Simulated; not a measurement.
## Geometry relaxation, with input and output: Mg12NO12F3 (part 2 of 3)

The same run, continued: Mg12NO12F3 (slab, 28 atoms in the cell); DFT r2SCAN-D3(BJ), scalar-relativistic, plane waves, PAW, PAW set soft_1, no spin polarisation; cutoff 500 eV, 2×2×1 k-mesh, Fermi–Dirac smearing of 0.02 eV. The structure derives from an entry of the Crystallography Open Database. The input holds or restrains some coordinates. It belongs to a series of runs on one base structure; here: end point B relaxed.

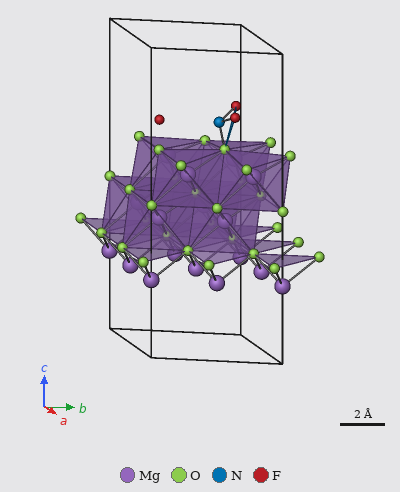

Fig. 1: The geometry at step 19 of the log (polyhedral view of the cell of the calculation, with the vacuum cut short, seen slightly off an axis; polyhedra are completed across the faces of the cell).

## Output, continued
```
relax step  11: F+E_penalty+E_count = -32769.00075599 eV  Δ(F+E_penalty+E_count) = -2.003e-1 eV  max|allowed force component| = 1.802e0 eV/Å  Δτ_max = 0.1958 Å  (12 SCF iters, dr2 threshold 1.00e-4 eV, accepted)
preconditioner: auto → LDOS  [insulator: Δε(μ)=0.078 eV  Ē_g=13.491 eV  σ=0.020 eV  W_gap=0.75  n_scr=120 (ndim 8)  ℏωp=16.1 eV  f_vac=0.464  D(μ)=13.32/eV (n_scr^D=64)  ε∞_Penn≈2.4  β→1.0]
relax step  12: F+E_penalty+E_count = -32769.28208288 eV  Δ(F+E_penalty+E_count) = -2.813e-1 eV  max|allowed force component| = 1.181e0 eV/Å  Δτ_max = 0.1993 Å  (14 SCF iters, dr2 threshold 1.00e-4 eV, accepted)
preconditioner: auto → LDOS  [metal: Δε(μ)=0.005 eV  Ē_g=13.460 eV  σ=0.020 eV  W_gap=0.06  n_scr=120 (ndim 8)  ℏωp=16.1 eV  f_vac=0.463  D(μ)=34.74/eV (n_scr^D=348)  β→1.0]
relax step  13: F+E_penalty+E_count = -32769.48379079 eV  Δ(F+E_penalty+E_count) = -2.017e-1 eV  max|allowed force component| = 8.798e-1 eV/Å  Δτ_max = 0.2000 Å  (14 SCF iters, dr2 threshold 1.00e-4 eV, accepted)
preconditioner: auto → LDOS  [metal: Δε(μ)=0.004 eV  Ē_g=13.427 eV  σ=0.020 eV  W_gap=0.05  n_scr=120 (ndim 8)  ℏωp=16.1 eV  f_vac=0.462  D(μ)=34.45/eV (n_scr^D=348)  β→1.0]
relax step  14: F+E_penalty+E_count = -32769.61049151 eV  Δ(F+E_penalty+E_count) = -1.267e-1 eV  max|allowed force component| = 7.927e-1 eV/Å  Δτ_max = 0.1949 Å  (11 SCF iters, dr2 threshold 1.00e-4 eV, accepted)
preconditioner: auto → LDOS  [metal: Δε(μ)=0.010 eV  Ē_g=13.168 eV  σ=0.020 eV  W_gap=0.12  n_scr=120 (ndim 8)  ℏωp=15.9 eV  f_vac=0.462  D(μ)=31.72/eV (n_scr^D=262)  β→1.0]
relax step  15: F+E_penalty+E_count = -32769.73373911 eV  Δ(F+E_penalty+E_count) = -1.232e-1 eV  max|allowed force component| = 2.952e-1 eV/Å  Δτ_max = 0.2000 Å  (11 SCF iters, dr2 threshold 1.00e-4 eV, accepted)
preconditioner: auto → LDOS  [metal: Δε(μ)=0.002 eV  Ē_g=13.423 eV  σ=0.020 eV  W_gap=0.03  n_scr=120 (ndim 8)  ℏωp=16.1 eV  f_vac=0.461  D(μ)=33.55/eV (n_scr^D=324)  β→1.0]
relax step  16: F+E_penalty+E_count = -32769.80345377 eV  Δ(F+E_penalty+E_count) = -6.971e-2 eV  max|allowed force component| = 3.354e-1 eV/Å  Δτ_max = 0.2000 Å  (14 SCF iters, dr2 threshold 1.21e-5 eV, accepted)
preconditioner: auto → LDOS  [metal: Δε(μ)=0.003 eV  Ē_g=13.407 eV  σ=0.020 eV  W_gap=0.04  n_scr=120 (ndim 8)  ℏωp=16.1 eV  f_vac=0.461  D(μ)=33.71/eV (n_scr^D=324)  β→1.0]
relax step  17: F+E_penalty+E_count = -32769.84414061 eV  Δ(F+E_penalty+E_count) = -4.069e-2 eV  max|allowed force component| = 8.076e-1 eV/Å  Δτ_max = 0.1930 Å  (14 SCF iters, dr2 threshold 1.56e-5 eV, accepted)
preconditioner: auto → LDOS  [metal: Δε(μ)=0.003 eV  Ē_g=13.492 eV  σ=0.020 eV  W_gap=0.04  n_scr=120 (ndim 8)  ℏωp=16.1 eV  f_vac=0.461  D(μ)=32.32/eV (n_scr^D=262)  β→1.0]
relax step  18: F+E_penalty+E_count = -32769.86624733 eV  Δ(F+E_penalty+E_count) = -2.211e-2 eV  max|allowed force component| = 5.348e-1 eV/Å  Δτ_max = 0.2000 Å  (10 SCF iters, dr2 threshold 1.00e-4 eV, accepted)
preconditioner: auto → LDOS  [metal: Δε(μ)=0.004 eV  Ē_g=13.441 eV  σ=0.020 eV  W_gap=0.05  n_scr=120 (ndim 8)  ℏωp=16.1 eV  f_vac=0.461  D(μ)=34.27/eV (n_scr^D=348)  β→1.0]
relax step  19: F+E_penalty+E_count = -32769.89134304 eV  Δ(F+E_penalty+E_count) = -2.510e-2 eV  max|allowed force component| = 2.157e-1 eV/Å  Δτ_max = 0.0912 Å  (8 SCF iters, dr2 threshold 1.00e-4 eV, accepted)
preconditioner: auto → LDOS  [metal: Δε(μ)=0.002 eV  Ē_g=13.496 eV  σ=0.020 eV  W_gap=0.02  n_scr=120 (ndim 8)  ℏωp=16.1 eV  f_vac=0.461  D(μ)=33.22/eV (n_scr^D=312)  β→1.0]
relax step  20: F+E_penalty+E_count = -32769.89686033 eV  Δ(F+E_penalty+E_count) = -5.517e-3 eV  max|allowed force component| = 1.340e-1 eV/Å  Δτ_max = 0.0203 Å  (11 SCF iters, dr2 threshold 7.57e-6 eV, accepted)
preconditioner: auto → LDOS  [metal: Δε(μ)=0.005 eV  Ē_g=13.465 eV  σ=0.020 eV  W_gap=0.07  n_scr=120 (ndim 8)  ℏωp=16.1 eV  f_vac=0.461  D(μ)=32.93/eV (n_scr^D=312)  β→1.0]
relax step  21: F+E_penalty+E_count = -32769.89745221 eV  Δ(F+E_penalty+E_count) = -5.919e-4 eV  max|allowed force component| = 7.330e-2 eV/Å  Δτ_max = 0.0587 Å  (10 SCF iters, dr2 threshold 2.92e-6 eV, accepted)
preconditioner: auto → LDOS  [metal: Δε(μ)=0.003 eV  Ē_g=13.459 eV  σ=0.020 eV  W_gap=0.03  n_scr=120 (ndim 8)  ℏωp=16.1 eV  f_vac=0.461  D(μ)=33.46/eV (n_scr^D=312)  β→1.0]
relax step  22: F+E_penalty+E_count = -32769.90009603 eV  Δ(F+E_penalty+E_count) = -2.644e-3 eV  max|allowed force component| = 3.469e-2 eV/Å  Δτ_max = 0.0337 Å  (13 SCF iters, dr2 threshold 1.61e-6 eV, accepted)
preconditioner: auto → LDOS  [metal: Δε(μ)=0.004 eV  Ē_g=13.467 eV  σ=0.020 eV  W_gap=0.04  n_scr=120 (ndim 8)  ℏωp=16.1 eV  f_vac=0.461  D(μ)=33.73/eV (n_scr^D=324)  β→1.0]
relax step  23: F+E_penalty+E_count = -32769.90040001 eV  Δ(F+E_penalty+E_count) = -3.040e-4 eV  max|allowed force component| = 9.173e-2 eV/Å  Δτ_max = 0.0298 Å  (13 SCF iters, accepted)
preconditioner: auto → LDOS  [metal: Δε(μ)=0.003 eV  Ē_g=13.497 eV  σ=0.020 eV  W_gap=0.04  n_scr=120 (ndim 8)  ℏωp=16.1 eV  f_vac=0.461  D(μ)=33.62/eV (n_scr^D=324)  β→1.0]
relax step  24: F+E_penalty+E_count = -32769.90081646 eV  Δ(F+E_penalty+E_count) = -4.164e-4 eV  max|allowed force component| = 5.770e-2 eV/Å  Δτ_max = 0.0154 Å  (9 SCF iters, dr2 threshold 1.89e-6 eV, accepted)
preconditioner: auto → LDOS  [metal: Δε(μ)=0.006 eV  Ē_g=13.461 eV  σ=0.020 eV  W_gap=0.08  n_scr=120 (ndim 8)  ℏωp=16.1 eV  f_vac=0.461  D(μ)=33.66/eV (n_scr^D=324)  β→1.0]
relax step  25: F+E_penalty+E_count = -32769.90105182 eV  Δ(F+E_penalty+E_count) = -2.354e-4 eV  max|allowed force component| = 1.459e-2 eV/Å  Δτ_max = 0.0208 Å  (11 SCF iters, dr2 threshold 1.32e-6 eV, accepted)
preconditioner: auto → LDOS  [metal: Δε(μ)=0.005 eV  Ē_g=13.453 eV  σ=0.020 eV  W_gap=0.07  n_scr=120 (ndim 8)  ℏωp=16.1 eV  f_vac=0.461  D(μ)=33.71/eV (n_scr^D=324)  β→1.0]
relax step  26: F+E_penalty+E_count = -32769.90105239 eV  Δ(F+E_penalty+E_count) = -5.724e-7 eV  max|allowed force component| = 1.447e-2 eV/Å  Δτ_max = 0.0000 Å  (5 SCF iters, accepted)
```

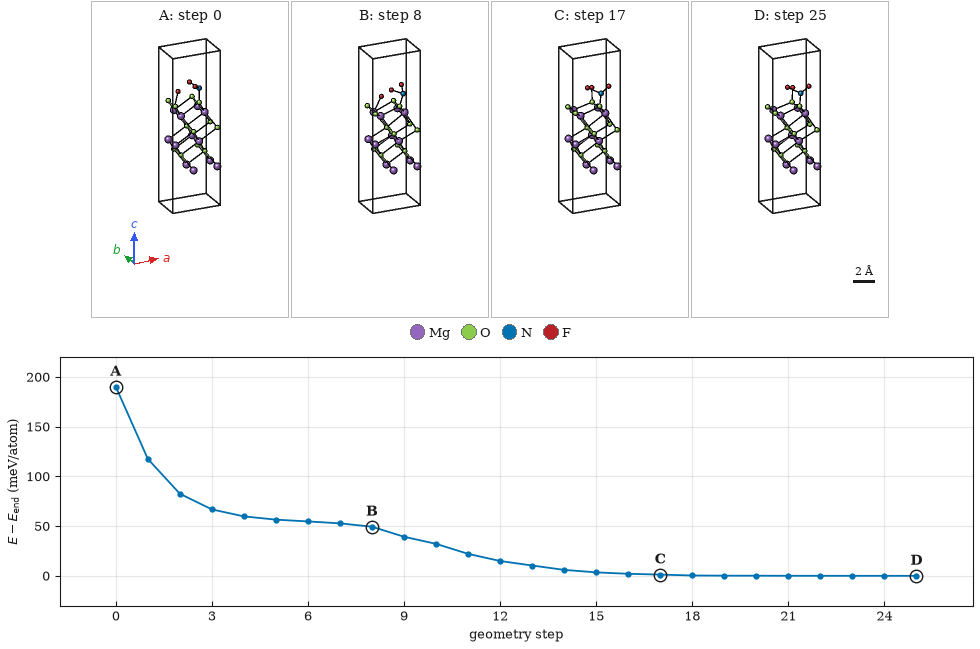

Fig. 2: Frames of the restrained relaxation (ball-and-stick view of the cell of the calculation, with the vacuum cut short (origin shifted), seen slightly off an axis) above the curves, on which the letters mark them (the first geometry is step 0 here and step 1 in the log).

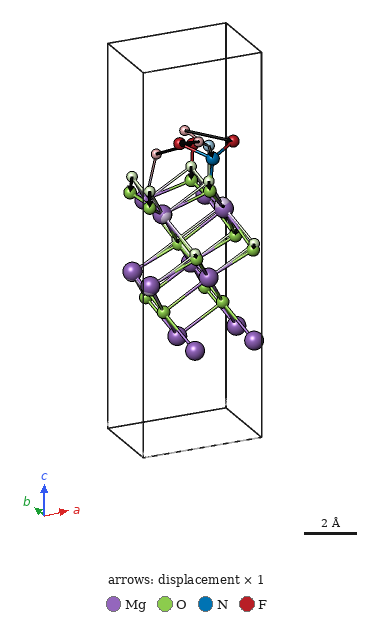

Fig. 3: Start (faint) and end (solid) with the displacements as black arrows, at true length (ball-and-stick view of the cell of the calculation, with the vacuum cut short (origin shifted), seen slightly off an axis). F27 moves most: 1.92 Å. By element the largest moves are F 1.92 Å, O 0.66 Å, N 0.53 Å, Mg 0.18 Å. The cell doesn't change. Among the contacts that change: Mg17–F26 2.014 → 2.862 Å, Mg17–O22 2.204 → 1.891 Å, Mg21–O22 2.204 → 1.903 Å, Mg23–O24 2.204 → 1.905 Å. Near contacts open: Mg17–F26 (2.01 → 2.86 Å). Among the angles that change: Mg17–O24–Mg19 90.0° → 113.9°, O16–Mg19–O24 180.0° → 157.6°, O22–Mg17–O24 90.0° → 111.9°. The energy falls by 190 meV per atom in 25 geometry steps. The largest force component left free by the constraints goes from 3.1 to 0.014 eV/Å. (Atoms are counted from 1 in the order of the input.)

```
preconditioner: auto → LDOS  [metal: Δε(μ)=0.005 eV  Ē_g=13.450 eV  σ=0.020 eV  W_gap=0.07  n_scr=120 (ndim 8)  ℏωp=16.1 eV  f_vac=0.461  D(μ)=33.71/eV (n_scr^D=324)  β→1.0]
Free energy (F): -32769.901052 eV
Harris-Foulkes:  -32769.901052 eV  (|F-HF|=6.10e-9)
Internal energy: -32769.861919 eV  (E = F + TS)
E sigma→0 (E₀):  -32769.881486 eV
Entropy (-TS):   -0.039133 eV (-1.398 meV/atom)
Fermi energy:    -0.113243 eV
--- Per-component energies (eV) ---
  E_band       = -5765.353727
  E_kinetic    = 3606.090739
  E_local      = -137965.249554  (includes V_loc(G=0)·N_el)
  E_nonlocal   = 3258.601728
  E_hartree    = 64385.464443
  E_xc         = -1445.251817
  E_vxc        = -2092.644913  (∫ρ·V_xc dr)
  E_paw        = -6377.579233  (= ΣΔE_a)
  E_vpaw       = -1483.834309  (= ΣTr[D̂ρ^β])
  E_aug_tail   = 0.004025  (compensation charges beyond the density's cutoff)
  E_vtau       = 140.721156  (kinetic-family band-sum trace: ∫τ·v_τ [+ j·A + Jᵃ·Aᵃ] dr)
  E_ewald      = 41771.009119
  E_disp       = -2.129839  (pairwise vdW)
  E_core_change = -0.821530  (= ΣΔE_core)
  E_smearing   = -0.039133  (= −TS)
  E_closure    = -0.000000  (closes the sum)
  Σ components = -32769.901052   (vs F -32769.901052, Δ=0.00e0)
--- Forces (eV/Å), atoms counted from 1 ---
  atom   1  Mg     0.05366151    -0.02695547     1.93096752
[...]
  atom   2  O      0.06792665    -0.02271725    -1.74151639
  atom   3  Mg     0.05869354    -0.02738816     1.91634533
  atom   4  O      0.03835276    -0.05080702    -1.66758706
  atom   5  Mg    -0.05438017     0.03210221     1.80728969
  atom   6  O     -0.07453612     0.01938784    -2.01650777
  atom   7  Mg    -0.05081510     0.02577049     1.84328777
  atom   8  O     -0.03975672     0.05216307    -2.07476703
  atom   9  Mg    -0.00032044     0.00161048     0.00569640
  atom  10  O      0.00393606    -0.00302740     0.00095634
  atom  11  Mg    -0.00148571    -0.00056125    -0.00025690
  atom  12  O     -0.00162795     0.00201213     0.00332595
  atom  13  Mg     0.00067838    -0.00102625     0.00312886
  atom  14  O     -0.00207241    -0.00409810    -0.00457916
  atom  15  Mg     0.00205739    -0.00060440     0.00224001
  atom  16  O     -0.00283198     0.00045205    -0.00466434
  atom  17  Mg    -0.00238273     0.00689921     0.01152992
  atom  18  O      0.00263882    -0.00176360    -0.00439418
  atom  19  Mg     0.00986367    -0.00581121    -0.00292474
  atom  20  O      0.00607461     0.00477921     0.00511349
  atom  21  Mg    -0.00041456     0.00625751    -0.00043509
  atom  22  O      0.00358228     0.00235115    -0.00518420
  atom  23  Mg    -0.00540216     0.00011866    -0.00160678
  atom  24  O     -0.00046720    -0.00709583    -0.00247320
  atom  25  N     -0.01103725     0.01330970     0.01146101
  atom  26  F     -0.00073907     0.00077742    -0.00083688
  atom  27  F     -0.00666223    -0.00161863    -0.00487338
  atom  28  F      0.00754206    -0.01450023    -0.00871431
  max |Σ_I F_I| component: 7.59e-5 eV/Å
--- Relaxed structure (26 steps of the walk, 26 accepted, 0 SCFs on fresh bases) ---
  F+E_penalty+E_count = -32769.90105239 eV   max|allowed force component| = 1.447e-2 eV/Å
  atoms:
    - { symbol: Mg, position: [0.0, 0.0, 0.054459110000000005] }
    - { symbol: O, position: [0.33333328000000007, 0.83333339, 0.12375724000000002] }
    - { symbol: Mg, position: [-4.000000003445692e-8, 0.50000004, 0.054459110000000005] }
    - { symbol: O, position: [0.3333333300000001, 0.33333336, 0.12375724000000002] }
    - { symbol: Mg, position: [0.50000003, 0.0, 0.054459110000000005] }
    - { symbol: O, position: [0.83333331, 0.83333339, 0.12375724000000002] }
    - { symbol: Mg, position: [0.4999999900000001, 0.50000004, 0.054459110000000005] }
    - { symbol: O, position: [0.83333336, 0.33333336, 0.12375724000000002] }
    - { symbol: Mg, position: [0.6647166025754083, 0.6682481144638597, 0.1939885345050933] }
    - { symbol: O, position: [-0.007308011598927966, 0.505216557246891, 0.24947022706327948] }
    - { symbol: Mg, position: [0.6640035409677373, 0.16689761678977566, 0.19433775312658563] }
    - { symbol: O, position: [-0.0072382549147254616, 1.0055498632738822, 0.2483549259102204] }
    - { symbol: Mg, position: [0.17105872021500007, 0.6664631329290294, 0.19758539976886227] }
    - { symbol: O, position: [0.5099954379606176, 0.49557688605996997, 0.2512540772095599] }
    - { symbol: Mg, position: [0.16983451957497298, 0.1660996267025577, 0.19697978201142544] }
    - { symbol: O, position: [0.5082496869036648, 0.9934227990610375, 0.2525113074361702] }
    - { symbol: Mg, position: [0.3230290323086156, 0.3416282246904459, 0.33319505502488184] }
    - { symbol: O, position: [0.6682321803478557, 0.16625149547200974, 0.3710220898314181] }
    - { symbol: Mg, position: [0.3280809379980154, 0.847468948626849, 0.33311322956957823] }
    - { symbol: O, position: [0.6743651226889926, 0.6627529608245962, 0.37985385558072227] }
    - { symbol: Mg, position: [0.8362765111268853, 0.33252264223691225, 0.32205268507129636] }
    - { symbol: O, position: [0.15432904559610294, 0.17912001881045958, 0.36666266862750724] }
    - { symbol: Mg, position: [0.8436007895676357, 0.8292793182044034, 0.32426560651456243] }
    - { symbol: O, position: [0.1682276529929317, 0.6743636826063526, 0.36492244102465693] }
    - { symbol: N, position: [0.6852825193296781, 0.618699590463238, 0.4517905344461005] }
    - { symbol: F, position: [0.6788952110568176, 1.1606006936589488, 0.4486898313189606] }
    - { symbol: F, position: [0.8715996026378197, 0.6634863236057784, 0.4782250901527539] }
    - { symbol: F, position: [0.4689741833983561, 0.8290432294669191, 0.4799735764606335] }
```

## Trajectory as extended XYZ (Å, eV, eV/Å), 8 of the 26 frames kept, from step=1 to step=26
```
28
Lattice="6.2339 0.0000 0.0000 3.1169 5.3987 0.0000 0.0000 0.0000 18.3624" Properties=species:S:1:pos:R:3:forces:R:3 step=1 energy=-32764.57685
Mg    0.0000    0.0000    1.0000    0.0002   0.0031   1.0939
O     4.6754    4.4989    2.2725    0.0074   0.0115  -0.7830
Mg    1.5585    2.6993    1.0000   -0.0036  -0.0009   1.0926
O     3.1169    1.7996    2.2725   -0.0045  -0.0135  -0.7549
Mg    3.1169    0.0000    1.0000   -0.0003  -0.0010   1.0857
O     7.7923    4.4989    2.2725   -0.0077   0.0075  -0.7792
Mg    4.6754    2.6993    1.0000    0.0037  -0.0006   1.0940
O     6.2339    1.7996    2.2725    0.0048  -0.0025  -0.8420
Mg    6.2339    3.5991    3.5450   -0.0109  -0.0566   1.1980
O     1.5585    2.6993    4.8174   -0.3752   0.0264  -1.2518
Mg    4.6754    0.8998    3.5450    0.0528   0.0336   1.2652
O     3.1169    5.3987    4.8174   -0.0026   0.2956  -1.2295
Mg    3.1169    3.5991    3.5450    0.0108   0.0016   1.3626
O     4.6754    2.6993    4.8174    0.3662  -0.0051  -1.3211
Mg    1.5585    0.8998    3.5450   -0.0529   0.0206   1.2578
O     6.2339    5.3987    4.8174    0.0073  -0.1910  -1.0348
Mg    3.1169    1.7996    6.0899    0.0163   1.0299   1.3399
O     4.6754    0.8998    7.3624    1.1787  -0.6760  -1.9628
Mg    4.6754    4.4989    6.0899   -0.9178  -0.2011   2.1552
O     6.2339    3.5991    7.3624   -0.6928   0.4393   0.1240
Mg    6.2339    1.7996    6.0899   -0.0321   0.0290   1.6174
O     1.5585    0.8998    7.3624   -1.1881  -0.5495  -1.7712
Mg    7.7923    4.4989    6.0899    0.8461  -0.1579   2.2075
O     3.1169    3.5991    7.3624   -0.0163   0.8823  -3.1296
N     6.2339    3.5991    8.7624    1.6489  -1.1957  -1.2051
F     6.2339    6.5984    8.0124   -0.0031   1.5385  -1.4220
F     6.2273    4.9691    9.1679   -1.2480  -2.9690   0.8689
F     5.0507    2.9085    9.1679    0.4108   1.7026  -0.2742
```

The r2SCAN-D3(BJ) relaxation behind this (28 atoms in its input) took 11 min of wall time on 4 threads of Arm Neoverse V2, with a peak memory of 2.8 GiB. Command: `dft run input.yaml --threads 4 --pin off --max-ram 10240MiB --backend cpu --events-out ev --progress --plain --runs-dir out`. The host was shared, so the time is rough. The program was a development build.
